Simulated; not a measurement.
## Geometry relaxation of C$_{2}$H$_{10}$F$_{2}$Si (part 1 of 3)

System: C$_{2}$H$_{10}$F$_{2}$Si.
Method: RKS PBE0-D4/def2-TZVP.

The geometry is a transition state displaced along its imaginary mode. The reaction was set up to form Si1–F7, H6–F9 and H2–H8 and to break Si1–H2, H6–F7 and H8–F9 (atoms counted from 1 in the order of the input); sticks are drawn by distance alone. Figures and captions count atoms from 1; the log counts them from 0 in places.

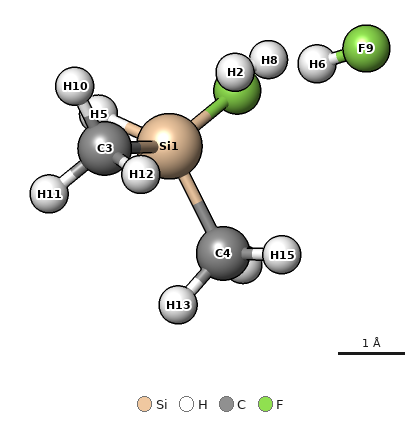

*The input geometry (ball-and-stick view, seen at a tilt; atoms are numbered from 1 in the order of the input).*

Input file:
```yaml
crystal:
  periodic: [false, false, false]
  atoms:
    - {symbol: Si, position_ang: [-0.280791, 0.353936, -0.458786]}
    - {symbol: H, position_ang: [-0.112111, 0.420494, 1.470942]}
    - {symbol: C, position_ang: [-1.711401, -0.756414, 0.233619]}
    - {symbol: C, position_ang: [0.958189, -0.815061, -1.122609]}
    - {symbol: H, position_ang: [-1.097015, 1.296517, -1.251451]}
    - {symbol: H, position_ang: [1.553677, 1.657093, 0.894065]}
    - {symbol: F, position_ang: [0.767610, 1.708877, -0.262115]}
    - {symbol: H, position_ang: [0.383370, 0.751756, 1.614443]}
    - {symbol: F, position_ang: [2.005700, 1.533075, 1.680253]}
    - {symbol: H, position_ang: [-2.490519, -0.229276, 0.786039]}
    - {symbol: H, position_ang: [-2.213393, -1.170479, -0.660353]}
    - {symbol: H, position_ang: [-1.391907, -1.616471, 0.836549]}
    - {symbol: H, position_ang: [0.452663, -1.631915, -1.645984]}
    - {symbol: H, position_ang: [1.618523, -0.272962, -1.796464]}
    - {symbol: H, position_ang: [1.557606, -1.229069, -0.318149]}
basis:
  gaussian: {orbitals: def2-TZVP}
hamiltonian: {xc: pbe0, dispersion: d4}
relax: {f_tol: 0.005, max_steps: 200}
```

Launch command:
```bash
dft run in.yaml --threads 8 --pin off --events-out ev --progress --plain --max-ram 19148MiB
```

The program's output:
```
Functional definition: PBE0
  name "PBE0"
  cite "Adamo & Barone, J. Chem. Phys. 110, 6158 (1999) doi:10.1063/1.478522"
  cite "Perdew, Burke & Ernzerhof, Phys. Rev. Lett. 77, 3865 (1996) doi:10.1103/PhysRevLett.77.3865"
  parent pbe
  parameter a = 0.25
  parameter kappa = 0.804
  parameter beta = 0.06672455060314922
  exchange = (1 - a)*pbe_x(kappa = kappa, mu = beta*pi^2/3) + a*exact_x
  correlation = pbe_c(beta = beta)
1380 factors; their error is unknown
mean field evaluation 1: about -15529.7198 eV, gradient 7.4e1 eV
mean field evaluation 2: about -15525.9339 eV, gradient 8.3e1 eV
mean field evaluation 4: about -15540.3230 eV, gradient 3.1e0 eV
mean field evaluation 8: about -15540.3395 eV, gradient 6.2e-2 eV
mean field evaluation 16: about -15540.3816 eV, gradient 3.9e-5 eV
mean field -15540.38155536 eV, -571.0984885107 hartree, gradient 3.9e-5 eV, S^2 0.000000; 0 other end points of the search recorded, 0 dependent functions left out
the calculation of the forces begins
reference -15540.38158712 eV, -571.0984896776 hartree; 27, 27 occupied and 194, 194 virtual orbitals, 1380 factors
relax step   1: F+E_penalty+E_count = -15540.60520217 eV  Δ(F+E_penalty+E_count) = +0.000e0 eV  max|allowed force component| = 6.642e0 eV/Å  Δτ_max = 0.0000 Å  (27 SCF iters, accepted)
these checks for a lower state are left out or cut short: starts, cluster_reference, orbital_swaps, neighbouring_geometries, increment
1380 factors; their error is unknown
mean field -15541.40515982 eV, -571.1361052806 hartree, gradient 1.3e-5 eV, S^2 0.000000; 0 other end points of the search recorded, 0 dependent functions left out
[... from here on the field's lines of each further geometry are left out, up to the last ...]
relax step   2: F+E_penalty+E_count = -15541.62908596 eV  Δ(F+E_penalty+E_count) = -1.024e0 eV  max|allowed force component| = 1.174e0 eV/Å  Δτ_max = 0.1949 Å  (30 SCF iters, accepted)
relax step   3: F+E_penalty+E_count = -15542.07720392 eV  Δ(F+E_penalty+E_count) = -4.481e-1 eV  max|allowed force component| = 1.221e0 eV/Å  Δτ_max = 0.1911 Å  (29 SCF iters, accepted)
relax step   4: F+E_penalty+E_count = -15542.46750874 eV  Δ(F+E_penalty+E_count) = -3.903e-1 eV  max|allowed force component| = 9.830e-1 eV/Å  Δτ_max = 0.1962 Å  (29 SCF iters, accepted)
relax step   5: F+E_penalty+E_count = -15542.69363917 eV  Δ(F+E_penalty+E_count) = -2.261e-1 eV  max|allowed force component| = 1.108e0 eV/Å  Δτ_max = 0.1950 Å  (29 SCF iters, accepted)
relax step   6: F+E_penalty+E_count = -15542.84416080 eV  Δ(F+E_penalty+E_count) = -1.505e-1 eV  max|allowed force component| = 3.561e-1 eV/Å  Δτ_max = 0.1948 Å  (29 SCF iters, accepted)
relax step   7: F+E_penalty+E_count = -15542.90585213 eV  Δ(F+E_penalty+E_count) = -6.169e-2 eV  max|allowed force component| = 2.910e-1 eV/Å  Δτ_max = 0.1938 Å  (29 SCF iters, accepted)
relax step   8: F+E_penalty+E_count = -15542.93341680 eV  Δ(F+E_penalty+E_count) = -2.756e-2 eV  max|allowed force component| = 1.612e-1 eV/Å  Δτ_max = 0.2000 Å  (30 SCF iters, accepted)
relax step   9: F+E_penalty+E_count = -15542.94293679 eV  Δ(F+E_penalty+E_count) = -9.520e-3 eV  max|allowed force component| = 5.199e-1 eV/Å  Δτ_max = 0.1950 Å  (30 SCF iters, accepted)
relax step  10: F+E_penalty+E_count = -15542.95290741 eV  Δ(F+E_penalty+E_count) = -9.971e-3 eV  max|allowed force component| = 2.317e-1 eV/Å  Δτ_max = 0.1089 Å  (30 SCF iters, accepted)
relax step  11: F+E_penalty+E_count = -15542.96067637 eV  Δ(F+E_penalty+E_count) = -7.769e-3 eV  max|allowed force component| = 9.740e-2 eV/Å  Δτ_max = 0.2000 Å  (30 SCF iters, accepted)
relax step  12: F+E_penalty+E_count = -15542.96612525 eV  Δ(F+E_penalty+E_count) = -5.449e-3 eV  max|allowed force component| = 1.187e-1 eV/Å  Δτ_max = 0.1492 Å  (28 SCF iters, accepted)
relax step  13: F+E_penalty+E_count = -15542.96119925 eV  Δ(F+E_penalty+E_count) = +4.926e-3 eV  max|allowed force component| = 3.834e-1 eV/Å  Δτ_max = 0.1954 Å  (30 SCF iters, rejected (line search))
relax step  14: F+E_penalty+E_count = -15542.94387945 eV  Δ(F+E_penalty+E_count) = +2.225e-2 eV  max|allowed force component| = 4.936e-1 eV/Å  Δτ_max = 0.0803 Å  (30 SCF iters, rejected (line search))
relax step  15: F+E_penalty+E_count = -15542.96757607 eV  Δ(F+E_penalty+E_count) = -1.451e-3 eV  max|allowed force component| = 4.307e-2 eV/Å  Δτ_max = 0.0402 Å  (31 SCF iters, accepted)
relax step  16: F+E_penalty+E_count = -15542.96896258 eV  Δ(F+E_penalty+E_count) = -1.387e-3 eV  max|allowed force component| = 5.507e-2 eV/Å  Δτ_max = 0.0988 Å  (30 SCF iters, accepted)
relax step  17: F+E_penalty+E_count = -15542.96937594 eV  Δ(F+E_penalty+E_count) = -4.134e-4 eV  max|allowed force component| = 5.409e-2 eV/Å  Δτ_max = 0.0750 Å  (30 SCF iters, accepted)
relax step  18: F+E_penalty+E_count = -15542.96979195 eV  Δ(F+E_penalty+E_count) = -4.160e-4 eV  max|allowed force component| = 4.378e-2 eV/Å  Δτ_max = 0.0319 Å  (32 SCF iters, accepted)
relax step  19: F+E_penalty+E_count = -15542.97027100 eV  Δ(F+E_penalty+E_count) = -4.791e-4 eV  max|allowed force component| = 5.262e-2 eV/Å  Δτ_max = 0.0830 Å  (30 SCF iters, accepted)
relax step  20: F+E_penalty+E_count = -15542.97063911 eV  Δ(F+E_penalty+E_count) = -3.681e-4 eV  max|allowed force component| = 5.068e-2 eV/Å  Δτ_max = 0.0530 Å  (31 SCF iters, accepted)
relax step  21: F+E_penalty+E_count = -15542.97091302 eV  Δ(F+E_penalty+E_count) = -2.739e-4 eV  max|allowed force component| = 4.703e-2 eV/Å  Δτ_max = 0.0342 Å  (30 SCF iters, accepted)
relax step  22: F+E_penalty+E_count = -15542.97114755 eV  Δ(F+E_penalty+E_count) = -2.345e-4 eV  max|allowed force component| = 2.684e-2 eV/Å  Δτ_max = 0.0440 Å  (30 SCF iters, accepted)
relax step  23: F+E_penalty+E_count = -15542.97131030 eV  Δ(F+E_penalty+E_count) = -1.627e-4 eV  max|allowed force component| = 2.520e-2 eV/Å  Δτ_max = 0.0442 Å  (30 SCF iters, accepted)
relax step  24: F+E_penalty+E_count = -15542.97138839 eV  Δ(F+E_penalty+E_count) = -7.809e-5 eV  max|allowed force component| = 2.579e-2 eV/Å  Δτ_max = 0.0328 Å  (31 SCF iters, accepted)
relax step  25: F+E_penalty+E_count = -15542.97145704 eV  Δ(F+E_penalty+E_count) = -6.866e-5 eV  max|allowed force component| = 2.350e-2 eV/Å  Δτ_max = 0.0401 Å  (31 SCF iters, accepted)
relax step  26: F+E_penalty+E_count = -15542.97150988 eV  Δ(F+E_penalty+E_count) = -5.284e-5 eV  max|allowed force component| = 1.876e-2 eV/Å  Δτ_max = 0.0458 Å  (30 SCF iters, accepted)
relax step  27: F+E_penalty+E_count = -15542.97155523 eV  Δ(F+E_penalty+E_count) = -4.535e-5 eV  max|allowed force component| = 2.005e-2 eV/Å  Δτ_max = 0.0447 Å  (31 SCF iters, accepted)
relax step  28: F+E_penalty+E_count = -15542.97160892 eV  Δ(F+E_penalty+E_count) = -5.369e-5 eV  max|allowed force component| = 2.816e-2 eV/Å  Δτ_max = 0.0485 Å  (31 SCF iters, accepted)
relax step  29: F+E_penalty+E_count = -15542.97168242 eV  Δ(F+E_penalty+E_count) = -7.351e-5 eV  max|allowed force component| = 3.544e-2 eV/Å  Δτ_max = 0.0506 Å  (31 SCF iters, accepted)
relax step  30: F+E_penalty+E_count = -15542.97180250 eV  Δ(F+E_penalty+E_count) = -1.201e-4 eV  max|allowed force component| = 4.471e-2 eV/Å  Δτ_max = 0.0799 Å  (31 SCF iters, accepted)
relax step  31: F+E_penalty+E_count = -15542.97192550 eV  Δ(F+E_penalty+E_count) = -1.230e-4 eV  max|allowed force component| = 4.880e-2 eV/Å  Δτ_max = 0.0604 Å  (30 SCF iters, accepted)
relax step  32: F+E_penalty+E_count = -15542.97214273 eV  Δ(F+E_penalty+E_count) = -2.172e-4 eV  max|allowed force component| = 6.116e-2 eV/Å  Δτ_max = 0.1143 Å  (30 SCF iters, accepted)
relax step  33: F+E_penalty+E_count = -15542.97233247 eV  Δ(F+E_penalty+E_count) = -1.897e-4 eV  max|allowed force component| = 6.595e-2 eV/Å  Δτ_max = 0.0751 Å  (31 SCF iters, accepted)
relax step  34: F+E_penalty+E_count = -15542.97261640 eV  Δ(F+E_penalty+E_count) = -2.839e-4 eV  max|allowed force component| = 7.724e-2 eV/Å  Δτ_max = 0.1067 Å  (31 SCF iters, accepted)
relax step  35: F+E_penalty+E_count = -15542.97295389 eV  Δ(F+E_penalty+E_count) = -3.375e-4 eV  max|allowed force component| = 9.536e-2 eV/Å  Δτ_max = 0.1220 Å  (31 SCF iters, accepted)
relax step  36: F+E_penalty+E_count = -15542.97329317 eV  Δ(F+E_penalty+E_count) = -3.393e-4 eV  max|allowed force component| = 1.191e-1 eV/Å  Δτ_max = 0.1147 Å  (31 SCF iters, accepted)
relax step  37: F+E_penalty+E_count = -15542.97367561 eV  Δ(F+E_penalty+E_count) = -3.824e-4 eV  max|allowed force component| = 1.134e-1 eV/Å  Δτ_max = 0.0704 Å  (31 SCF iters, accepted)
relax step  38: F+E_penalty+E_count = -15542.97428817 eV  Δ(F+E_penalty+E_count) = -6.126e-4 eV  max|allowed force component| = 1.007e-1 eV/Å  Δτ_max = 0.1105 Å  (31 SCF iters, accepted)
relax step  39: F+E_penalty+E_count = -15542.97467656 eV  Δ(F+E_penalty+E_count) = -3.884e-4 eV  max|allowed force component| = 7.304e-2 eV/Å  Δτ_max = 0.1113 Å  (31 SCF iters, accepted)
relax step  40: F+E_penalty+E_count = -15542.97480613 eV  Δ(F+E_penalty+E_count) = -1.296e-4 eV  max|allowed force component| = 1.666e-2 eV/Å  Δτ_max = 0.0107 Å  (33 SCF iters, accepted)
relax step  41: F+E_penalty+E_count = -15542.97483616 eV  Δ(F+E_penalty+E_count) = -3.003e-5 eV  max|allowed force component| = 2.486e-3 eV/Å  Δτ_max = 0.0116 Å  (32 SCF iters, accepted)
relax step  42: F+E_penalty+E_count = -15542.97484933 eV  Δ(F+E_penalty+E_count) = -1.317e-5 eV  max|allowed force component| = 6.648e-3 eV/Å  Δτ_max = 0.0095 Å  (32 SCF iters, accepted)
relax step  43: F+E_penalty+E_count = -15542.97486113 eV  Δ(F+E_penalty+E_count) = -1.179e-5 eV  max|allowed force component| = 8.906e-3 eV/Å  Δτ_max = 0.0119 Å  (32 SCF iters, accepted)
relax step  44: F+E_penalty+E_count = -15542.97487927 eV  Δ(F+E_penalty+E_count) = -1.814e-5 eV  max|allowed force component| = 7.255e-3 eV/Å  Δτ_max = 0.0230 Å  (31 SCF iters, accepted)
relax step  45: F+E_penalty+E_count = -15542.97489775 eV  Δ(F+E_penalty+E_count) = -1.848e-5 eV  max|allowed force component| = 1.610e-2 eV/Å  Δτ_max = 0.0321 Å  (31 SCF iters, accepted)
relax step  46: F+E_penalty+E_count = -15542.97491213 eV  Δ(F+E_penalty+E_count) = -1.438e-5 eV  max|allowed force component| = 1.768e-2 eV/Å  Δτ_max = 0.0107 Å  (32 SCF iters, accepted)
relax step  47: F+E_penalty+E_count = -15542.97493084 eV  Δ(F+E_penalty+E_count) = -1.871e-5 eV  max|allowed force component| = 1.942e-2 eV/Å  Δτ_max = 0.0292 Å  (31 SCF iters, accepted)
relax step  48: F+E_penalty+E_count = -15542.97493930 eV  Δ(F+E_penalty+E_count) = -8.460e-6 eV  max|allowed force component| = 1.560e-2 eV/Å  Δτ_max = 0.0050 Å  (23 SCF iters, accepted)
relax step  49: F+E_penalty+E_count = -15542.97494919 eV  Δ(F+E_penalty+E_count) = -9.887e-6 eV  max|allowed force component| = 7.324e-3 eV/Å  Δτ_max = 0.0089 Å  (32 SCF iters, accepted)
relax step  50: F+E_penalty+E_count = -15542.97495490 eV  Δ(F+E_penalty+E_count) = -5.712e-6 eV  max|allowed force component| = 1.596e-3 eV/Å  Δτ_max = 0.0144 Å  (32 SCF iters, accepted)
relax step  51: F+E_penalty+E_count = -15542.97495738 eV  Δ(F+E_penalty+E_count) = -2.481e-6 eV  max|allowed force component| = 9.799e-4 eV/Å  Δτ_max = 0.0149 Å  (32 SCF iters, accepted)
the calculation of the forces begins
reference -15542.76751243 eV, -571.1861708156 hartree; 27, 27 occupied and 194, 194 virtual orbitals, 1380 factors
relax step  52: F+E_penalty+E_count = -15542.97495816 eV  Δ(F+E_penalty+E_count) = -7.730e-7 eV  max|allowed force component| = 1.361e-3 eV/Å  Δτ_max = 0.0085 Å  (32 SCF iters, accepted)
1380 factors; their error is unknown
mean field evaluation 384: about -15542.7675 eV, gradient 6.9e-2 eV
```

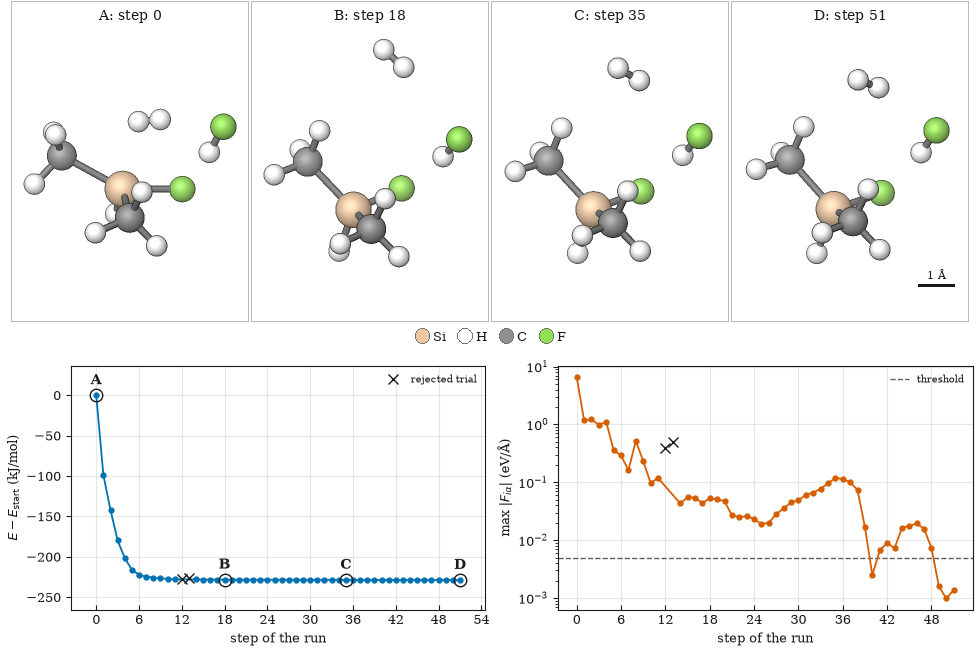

*Frames of the relaxation (ball-and-stick view, seen at a tilt) above the curves, on which the letters mark them (the first geometry is step 0 here and step 1 in the log).*

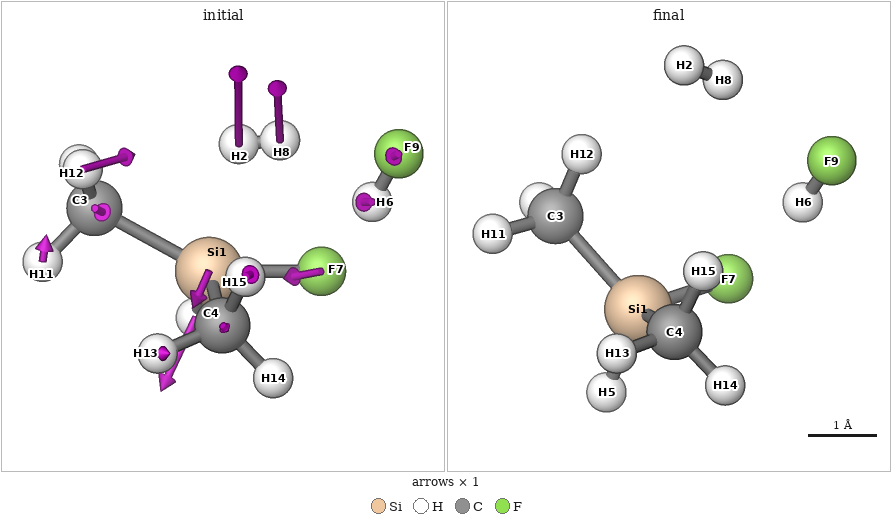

*Before (left) and after (right) the relaxation, at one scale (ball-and-stick view, seen at a tilt). The pink arrows give the displacements, at true length.*

Over 51 geometry steps the energy falls by 228.6 kJ/mol. Largest force component: 6.6 eV/Å at the start, 0.0014 eV/Å at the end. The line search rejected the trial steps at points 12, 13 (counted from 0) and went back. H2 moves most after the best rigid fit: 2.30 Å. By element the largest moves are H 2.30 Å, F 0.83 Å, Si 0.65 Å, C 0.52 Å. Among the contacts that change: H2–H8 0.613 → 0.748 Å, Si1–F7 1.724 → 1.635 Å, Si1–C3 1.939 → 1.851 Å, Si1–C4 1.828 → 1.851 Å. Among the angles that change: C3–Si1–F7 149.1° → 107.1°, H5–Si1–F7 84.0° → 104.8°, C4–Si1–H5 126.0° → 111.9°. (Atoms are counted from 1 in the order of the input.)

```
mean field -15542.76747798 eV, -571.1861695496 hartree, gradient 5.8e-5 eV, S^2 0.000000; 1 other end points of the search recorded, 0 dependent functions left out
the calculation of the forces begins
reference -15542.76751243 eV, -571.1861708156 hartree; 27, 27 occupied and 194, 194 virtual orbitals, 1380 factors
Total energy: -15542.97499261 eV, -571.1937955714 hartree
Atom 0 at    -0.444985     0.306412    -1.127059 Å, force    -0.000175    -0.001361    -0.000488 eV/Å
Atom 1 at     0.676431    -0.969101     2.896690 Å, force     0.000470     0.000935    -0.000163 eV/Å
Atom 2 at    -1.799189    -0.197735     0.030330 Å, force    -0.000168    -0.000075    -0.000113 eV/Å
Atom 3 at     1.031529    -0.808895    -1.082265 Å, force    -0.000161    -0.000182    -0.000074 eV/Å
Atom 4 at    -0.950283     0.499337    -2.509984 Å, force    -0.000083     0.000052     0.000072 eV/Å
Atom 5 at     1.095424     1.946752     0.708877 Å, force     0.000147    -0.000095     0.000426 eV/Å
Atom 6 at     0.063259     1.787651    -0.658024 Å, force     0.000549     0.001188     0.000390 eV/Å
Atom 7 at     0.940687    -0.301508     2.687398 Å, force    -0.000354    -0.000972     0.000245 eV/Å
Atom 8 at     1.620367     1.798295     1.464750 Å, force    -0.000316     0.000116    -0.000516 eV/Å
Atom 9 at    -2.620479     0.522061     0.013468 Å, force    -0.000008     0.000030     0.000016 eV/Å
Atom 10 at    -2.200132    -1.173496    -0.258019 Å, force     0.000006     0.000134     0.000017 eV/Å
Atom 11 at    -1.426758    -0.274010     1.054777 Å, force     0.000073    -0.000009     0.000005 eV/Å
Atom 12 at     0.755729    -1.818545    -1.399055 Å, force     0.000165     0.000292     0.000032 eV/Å
Atom 13 at     1.816693    -0.448575    -1.750662 Å, force    -0.000100     0.000018     0.000220 eV/Å
Atom 14 at     1.441907    -0.868543    -0.071222 Å, force    -0.000045    -0.000070    -0.000070 eV/Å
Dipole moment:    -0.368859    -0.415919    -0.386962 e Å
```

Trajectory as extended XYZ (Å, eV, eV/Å), 32 of the 52 frames kept, from step=1 to step=52:
```
15
Properties=species:S:1:pos:R:3:forces:R:3 step=1 energy=-15540.60520
Si   -0.2808    0.3539   -0.4588   -1.0961   0.5833  -0.9138
H    -0.1121    0.4205    1.4709   -6.6423  -4.4753  -1.2261
C    -1.7114   -0.7564    0.2336    0.4408   0.0865   0.1391
C     0.9582   -0.8151   -1.1226   -0.0388  -0.0442  -0.4156
H    -1.0970    1.2965   -1.2515   -0.2925  -0.3376  -0.5748
H     1.5537    1.6571    0.8941   -0.3211   0.6572  -1.6338
F     0.7676    1.7089   -0.2621   -0.6538  -0.5533   0.0223
H     0.3834    0.7518    1.6144    6.0980   3.9264   2.1628
F     2.0057    1.5331    1.6803    1.6235  -0.1732   2.2706
H    -2.4905   -0.2293    0.7860    0.0727   0.1686   0.0629
H    -2.2134   -1.1705   -0.6604    0.3154   0.2495   0.0613
H    -1.3919   -1.6165    0.8365    0.0785   0.1870  -0.0302
H     0.4527   -1.6319   -1.6460    0.1542   0.0057   0.0158
H     1.6185   -0.2730   -1.7965    0.1268  -0.1347  -0.1306
H     1.5576   -1.2291   -0.3181    0.1347  -0.1458   0.1902
```

Run time: a run of the PBE0-D4/def2-TZVP calculation behind this (15 atoms in its input) needed 2.7 min of wall time on 8 threads of Arm Neoverse N1. The host was shared, and the program was a development build.
